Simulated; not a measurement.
# Single-point calculation of Tl2H2

System: Tl2H2, multiplicity 3.
Method: UKS PBE0-D4/def2-TZVPD.

The geometry comes from this level: r2SCAN-D4/def2-TZVPD.

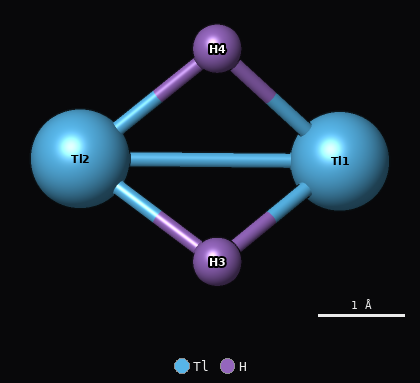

Figure 1. The structure as given in the input (ball-and-stick view, seen on its broad side; atoms are numbered from 1 in the order of the input). Sticks mark near contacts.

Input
```yaml
crystal:
  periodic: [false, false, false]
  atoms:
    - {symbol: Tl, position_ang: [0.683021, 1.137400, -0.852027]}
    - {symbol: Tl, position_ang: [-1.189315, -0.644954, 0.809727]}
    - {symbol: H, position_ang: [-0.176129, -0.778130, -1.033055]}
    - {symbol: H, position_ang: [0.682424, 0.285684, 1.075354]}
basis:
  gaussian: {orbitals: def2-TZVPD}
magnetization: {spin_polarized: true, initial_magnetization: 2}
hamiltonian: {xc: pbe0, dispersion: d4}
scf: {omitted_lower_state_checks: [starts]}
output: {orbitals: {seedname: orbitals}}
```

Run as:
```bash
dft run in.yaml --threads 4 --pin off --events-out ev --progress --plain --max-ram 3916MiB
```

The program's output
```
Functional definition: PBE0
  name "PBE0"
  cite "Adamo & Barone, J. Chem. Phys. 110, 6158 (1999) doi:10.1063/1.478522"
  cite "Perdew, Burke & Ernzerhof, Phys. Rev. Lett. 77, 3865 (1996) doi:10.1103/PhysRevLett.77.3865"
  parent pbe
  parameter a = 0.25
  parameter kappa = 0.804
  parameter beta = 0.06672455060314922
  exchange = (1 - a)*pbe_x(kappa = kappa, mu = beta*pi^2/3) + a*exact_x
  correlation = pbe_c(beta = beta)
these checks for a lower state are left out or cut short: starts
1148 factors; their error is unknown
mean field evaluation 1: about -9418.1178 eV, gradient 1.4e1 eV
mean field evaluation 2: about -9417.3794 eV, gradient 2.2e1 eV
mean field evaluation 4: about -9419.2527 eV, gradient 5.4e-1 eV
mean field evaluation 8: about -9419.3546 eV, gradient 2.0e-2 eV
mean field evaluation 16: about -9419.3546 eV, gradient 1.7e-5 eV
mean field -9419.35459978 eV, -346.1548968739 hartree, gradient 1.7e-5 eV, S^2 2.010689; 0 other end points of the search recorded, 0 dependent functions left out
reference -9419.35464049 eV, -346.1548983700 hartree; 23, 21 occupied and 107, 109 virtual orbitals, 1148 factors
Total energy: -9419.42515255 eV, -346.1574896404 hartree
Checks for a lower state left out: starts
```

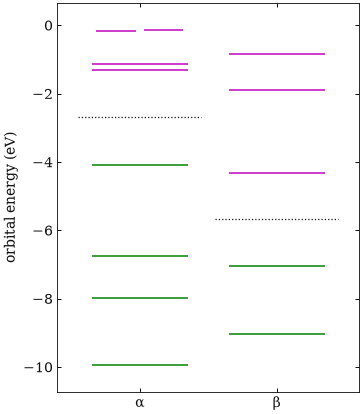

Figure 2. Orbital energies near the frontier for α and β spins; the dotted line parts filled from empty levels, and levels within 0.02 eV of each other stand side by side. α: highest filled −4.09 eV, lowest empty −1.30 eV, 2.79 eV apart; β: highest filled −7.04 eV, lowest empty −4.33 eV, 2.71 eV apart.

Results in brief

```csv
quantity,value
outcome,converged
total energy,−9419.4252 eV
mean-field energy,−9419.3546 eV
dispersion energy,−0.0705 eV
⟨S²⟩,2.011
SCF solution under orbital rotations,stable
HOMO (either spin),−4.09 eV
LUMO (either spin),−4.33 eV
hardware,"4 threads of AMD EPYC, 31 GiB of memory available, shared host"
wall time,1 s (CPU time 3.3 s)
peak memory,0.39 GiB
```
